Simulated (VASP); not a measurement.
## LaBi: pressure against volume, fitted and tested on a withheld row

The database entry behind the starting cell differs from later determinations by our own check (about 0.2 % short), so it need not match the best structure at ambient conditions.

System: LaBi, 1 La and 1 Bi in the cell, space group Fm-3m. From the study “LaBi with LDA: from relaxation to properties”.

Method: LDA; plane waves and PAW (La, Bi_d) (VASP 6.6.1). Settings shared by all rows: PAW datasets (La, Bi_d), PAW release LDA 64, 5×5×5 k-mesh, ENCUT 400 eV, ISMEAR 1, SIGMA 0.2 eV. The k-sampling is coarse for a metal, so the Fermi level, pressures and the shape of the cell carry errors. Modes at Γ alone can't show that the crystal is stable at other wave vectors. No search among competing phases was made, and a listed structure need not be the one stable at ambient conditions. All values are for a static lattice at zero temperature.

Each row is one run; the cell is scaled evenly and the fractional positions agree within 0.0002.

Results; the value marked ? is withheld:

| volume (Å³/atom) | pressure (GPa) |
| --- | --- |
| 32.349 | 3.856 |
| 33.037 | 2.426 |
| 33.725 | 1.127 |
| 34.414 | ? |
| 35.102 | -1.081 |
| 35.79 | -2.033 |
| 36.478 | -2.899 |

Choose a law, fit it, and give the withheld pressure (volume = 34.414 Å³/atom).

**Law.** The bulk modulus is B = −dP/d ln V, and it changes with volume, so the pressure is fitted as a parabola in u = ln(V/34.414). In symbols, P = c0 + c1 u + c2 u², with pressure in GPa.

**Fit.** Least squares on 6 rows gives c0 = -0.03381, c1 = -55.684 and c2 = 114.169.

| volume (Å³/atom) | u | computed | fit | computed − fit |
| --- | --- | --- | --- | --- |
| 32.349 | -0.06188 | 3.856 | 3.8491 | 0.0069 |
| 33.037 | -0.040835 | 2.426 | 2.4304 | -0.0044 |
| 33.725 | -0.020224 | 1.127 | 1.1390 | -0.0120 |
| 35.102 | 0.019795 | -1.081 | -1.0913 | 0.0103 |
| 35.79 | 0.039205 | -2.033 | -2.0414 | 0.0084 |
| 36.478 | 0.058246 | -2.899 | -2.8898 | -0.0092 |

At V = 34.414, where u = 0, the slope gives B = −dP/d ln V = 55.7 GPa. The fit crosses zero pressure at u = -6.1e-4, V = 34.39 Å³/atom.

**Prediction.** At volume = 34.414 Å³/atom, u = 0, so the law predicts -0.0338 GPa. The computed value is -0.026 GPa, 0.0078 above the prediction. The row lies between fitted rows, so this is an interpolation. The miss is about equal to the rms residual of the fit, 0.0089.

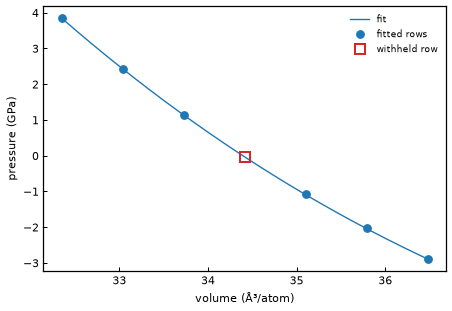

The rows, the fitted law and the withheld row.

Wall times in the study that this comes from, which may hold more runs than are used here (VASP, SCF, LDA, LaBi, 2 atoms, k-mesh 5×5×5, cutoff 400 eV): 6 runs, 3 to 3.4 s each, on 2 MPI ranks of AMD EPYC 9R45 (Zen 5), shared host.

[Hosts, paths, dates, database ids (printed as entryN), source tags and the programs' standing remarks are cut or masked in the printed files.]

[A measured line is paired with the nearest computed mode of its activity, which favours agreement.]

[In band tables of VASP the shares of atoms and orbitals are scaled to a sum of 1 inside the atoms' spheres.]
